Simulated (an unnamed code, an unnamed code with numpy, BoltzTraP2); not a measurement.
# FeAs2 (Lollingite): gap and masses at several levels of theory, part 2 of 2

Aim: how much do the gap and the masses of FeAs2 (Lollingite) depend on the level of theory, and what does each level cost?

unnamed code; DFT LDA, scalar-relativistic, plane waves, PAW (the session's first sound run).

So far, gap on the ground-state mesh (eV): step 2 (run at the given cell, LDA) 0.209; step 4 (ground state, BLYP) 0.306; step 5 (effective masses, BLYP) 0.306; step 6 (ground state, r2SCAN) 0.486.

## 8. Self-consistent run, PBEsol

This step: DFT PBEsol, scalar-relativistic, plane waves, PAW (unnamed code).

input.yaml

```yaml
crystal:
  lattice:
    - [5.3012, 0.0, 0.0]
    - [0.0, 5.9858, 0.0]
    - [0.0, 0.0, 2.8822]
  atoms:
    - { symbol: Fe, position: [0.0, 0.0, 0.0] }
    - { symbol: Fe, position: [0.5, 0.5, 0.5] }
    - { symbol: As, position: [0.1811888695, 0.3607582098, 0.0] }
    - { symbol: As, position: [0.8188111305, 0.6392417902, 0.0] }
    - { symbol: As, position: [0.6811888695, 0.1392417902, 0.5] }
    - { symbol: As, position: [0.3188111305, 0.8607582098, 0.5] }
kpoints:
  mp_grid: { grid: [8, 6, 12] }
hamiltonian:
  xc: pbesol
scf:
  occupations: { method: gaussian, width: 0.01 }
output:
  forces: true
  stress: true
  eigenvalues: true
  populations: true
```

Started as:

```console
$ dft run input.yaml --threads 4 --pin off --max-ram 16384MiB --backend cpu --events-out ev --progress --plain --runs-dir out
```

Numbers of over 12 decimals in the logs are rounded to 6 here.

Output:

```text
[...]
Crystal: 6 atoms, lattice volume = 91.458 Å³
Basis set: ecut = 420 eV, 1781 PW (Γ), exchange–correlation on 72×90×40 points (8 copies of the dense FFT grid, shifted against one another)
Bands: 56, of which v1, the nominal top of the filled ones, is band 46 counted from 1 (45 counted from 0)
Symmetry: 8 space group operations
[...]
k-points: 140 of 576
[...]
k-point 2: bands = [... 42 lower, 13.8199, 13.8555, 14.0863, 14.1191, 14.9946, 16.1061, 16.7231, 17.7894, ... 6 higher]
  k-point 139: bands = [... 42 lower, 13.5758, 13.5758, 14.4632, 14.4632, 14.9937, 14.9937, 16.9118, 16.9118, ... 6 higher]
--- Löwdin populations: 6 sites ---
  site symbol       q [e]
     0     Fe     15.7226
     1     Fe     15.7226
     2     As     15.0146
     3     As     15.0146
     4     As     15.0146
     5     As     15.0146
  spilling = 0.005395 (of n_electrons = 92.000000)
[key lines of the parts left out:]
SCF converged after 7 iterations
Free energy (F): -28151.839294 eV
Fermi energy:    14.579064 eV
P = ⅓ Tr σ = -5.5840 GPa (-55.840 kbar)
```

Run time: 14 s. Hardware: 4 threads of Arm Neoverse V1, shared host; peak memory 0.8 GiB.

Numbers from this step:

* free energy: -28151.8393 eV
* pressure: -5.584 GPa
* energy per atom: -4691.9732 eV
* gap on the ground-state mesh: 0.2318 eV
* direct gap on the ground-state mesh: 0.4798 eV

Against step 6 (now PBEsol and cutoff 420 eV), the gap on the ground-state mesh goes from 0.486 to 0.232 eV, the pressure goes from -2.50 GPa to -5.58 GPa and the direct gap on the ground-state mesh goes from 0.669 eV to 0.480 eV.

## 9. Curvature at the band edges, PBEsol

input.yaml, the sections that differ from step 8:

```yaml
scf:
  occupations: { method: gaussian, width: 0.01 }
  n_extra_bands: 12
output:
  eigenvalues: true
  eigenstates:
    kpoints:
      - [0.0, 0.0, 0.287936119]
      - [0.006749697, 0.0, 0.287936119]
      - [0.0, 0.007621357, 0.287936119]
      - [0.0, 0.0, 0.29160585]
      - [0.004772757, 0.005389113, 0.287936119]
      - [0.004772757, -0.005389113, 0.287936119]
      - [0.004772757, 0.0, 0.290531011]
      - [0.004772757, 0.0, 0.285341228]
      [... 204 more points cut here ...]
checkpoint:
  read: start.run
  write: ck
  compress: false
  write_wavefunctions: false
  write_every: 100000
# crystal, kpoints, hamiltonian: as in step 8
```

Output:

```text
Warning: checkpoint.read: basis.xc_grid differs: saved 2, current 1 (points along each axis for each point of the dense box; where the key is left out runs that use forces, runs that use the stress, dielectric runs by a finite field, finite-displacement phonons, runs of phonons.displacement_patterns under a GGA or a meta-GGA, phonons by method: dfpt, dielectric runs by the response, runs on support functions, runs on [...]
[...]
--- Band table (eV; the first three rows and the last of 140) ---
  k-point 0: bands = [... 42 lower, 13.8607, 14.2340, 14.2508, 14.3146, 16.0269, 16.9550, 18.5217, 19.0460, ... 8 higher]
  k-point 1: bands = [... 42 lower, 13.8526, 14.1281, 14.2270, 14.2553, 15.8750, 16.3070, 18.2968, 18.4721, ... 8 higher]
  k-point 2: bands = [... 42 lower, 13.8199, 13.8555, 14.0863, 14.1191, 14.9946, 16.1061, 16.7231, 17.7894, ... 8 higher]
  k-point 139: bands = [... 42 lower, 13.5758, 13.5758, 14.4632, 14.4632, 14.9936, 14.9936, 16.9118, 16.9118, ... 8 higher]
[key lines of the parts left out:]
SCF converged after 6 iterations
Free energy (F): -28151.839284 eV
Fermi energy:    14.579065 eV
```

Elapsed: 23 s, on 4 threads; peak memory 0.79 GiB.

This step gave:

```
gap                             : 0.2146 eV
least direct gap at the extrema : 0.5305 eV
```

Principal masses from central differences at 0.008 and 0.03 1/Å; none where several bands meet, where no mass tensor could be fitted or where the gap at the point is too small for a parabola. Band extrema:

| band | point | k1 | k2 | k3 | valleys in the zone | degeneracy | E - E_VBM (eV) | direct gap there (eV) | m1 (m_e) | m2 (m_e) | m3 (m_e) | DOS mass of one valley (m_e) | conductivity mass (m_e) | non-parabolicity (1/eV) |
| --- | --- | --- | --- | --- | --- | --- | --- | --- | --- | --- | --- | --- | --- | --- |
| conduction | Γ-Z 0.58 | 0 | 0 | 0.2879 | 2 | 1 | 0.2146 | 0.6047 | 0.865 | 1.77 | 5.7 | 2.06 | 1.58 | - |
| conduction | (-0.5,-0.5,0.35) | -0.5 | -0.5 | 0.3487 | 2 | 2 | 0.4287 | 0.6571 | - | - | - | - | - | - |
| valence | R | -0.5 | -0.5 | -0.5 | 1 | 2 | 0 | 0.5305 | - | - | - | - | - | - |
| valence | (0,-0.5,0.18) | 0 | -0.5 | 0.184 | 2 | 2 | -0.0151 | 1.172 | - | - | - | - | - | - |

The gap goes from 0.19 eV at the first level to 0.21 eV.

## 10. The levels side by side

This step: a comparison of the levels above (unnamed code with numpy post-processing).

Conductivity masses. Electrons: from the curvature at the edge. Holes: thermal values at 300 K, over all valleys and branches. CPU times add up the ground-state, band and mass runs of each level on shared hosts; where the first level's ground state is a relaxation, they do not compare like with like.

| level | gap (eV) | VBM | CBM | electron conductivity mass (mₑ) | hole conductivity mass (mₑ) | CPU (s) |
| --- | --- | --- | --- | --- | --- | --- |
| LDA, PAW | 0.194 | R | Γ–Z at 0.58 | 1.6 | - | 524 |
| BLYP, PAW | 0.290 | R | Γ–Z at 0.57 | 1.55 | - | 348 |
| r2SCAN, PAW | 0.479 | R | Γ–Z at 0.54 | 1.35 | 1.74 | 634 |
| PBEsol, PAW | 0.215 | R | Γ–Z at 0.58 | 1.58 | - | 377 |

## 11. Summary of results

- LDA, PAW: gap 0.19 eV, R to Γ–Z at 0.58, electron conductivity mass 1.6 mₑ
- BLYP, PAW: gap 0.29 eV, R to Γ–Z at 0.57, electron conductivity mass 1.55 mₑ
- r2SCAN, PAW: gap 0.48 eV, R to Γ–Z at 0.54, electron conductivity mass 1.35 mₑ
- PBEsol, PAW: gap 0.21 eV, R to Γ–Z at 0.58, electron conductivity mass 1.58 mₑ

What this shows: The electron mass spans 1.4 to 1.6 mₑ. At the common cell the levels leave pressures from -9.0 to 9.2 GPa; each relaxed on its own would give another gap. Every level here is semilocal, and such functionals tend to give gaps that are too small, so their spread is no measure of the error. All levels share one cell, so the differences come from the level of theory, with the cutoffs and files that go with it.

Comparison with the measured values:

| quantity | measured | LDA | BLYP | r2SCAN | PBEsol |
| --- | --- | --- | --- | --- | --- |
| band gap (least gap) (eV) | 0.2 | 0.19 (-0.01 eV) | 0.29 (+0.09 eV) | 0.48 (+0.28 eV) | 0.21 (+0.01 eV) |

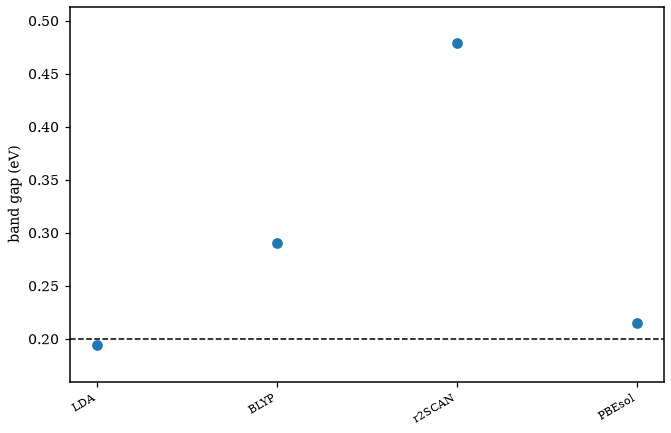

The band gap by level; the dashed line is the measured value.

Measured values from arxiv:0910.0784 (2009).

How well it matches: For the band gap, of the levels listed nearest comes LDA (-0.01 eV) and farthest r2SCAN (+0.28 eV). Zero-point and thermal motion shift the measured gap. The magnetic state of these runs (no moments) need not be that of the sample, so the match is not graded.

[Launcher and loader lines and one remark on files are left out of these logs.]

[Logs are printed without paths, hosts, clocks, repeated set-up lines and the standing remarks that a program may print on its own settings, such as how far it seeks lower states.]

[Hosts, paths, dates, database ids (printed as entryN), source tags and the programs' standing remarks are cut or masked in the printed files.]
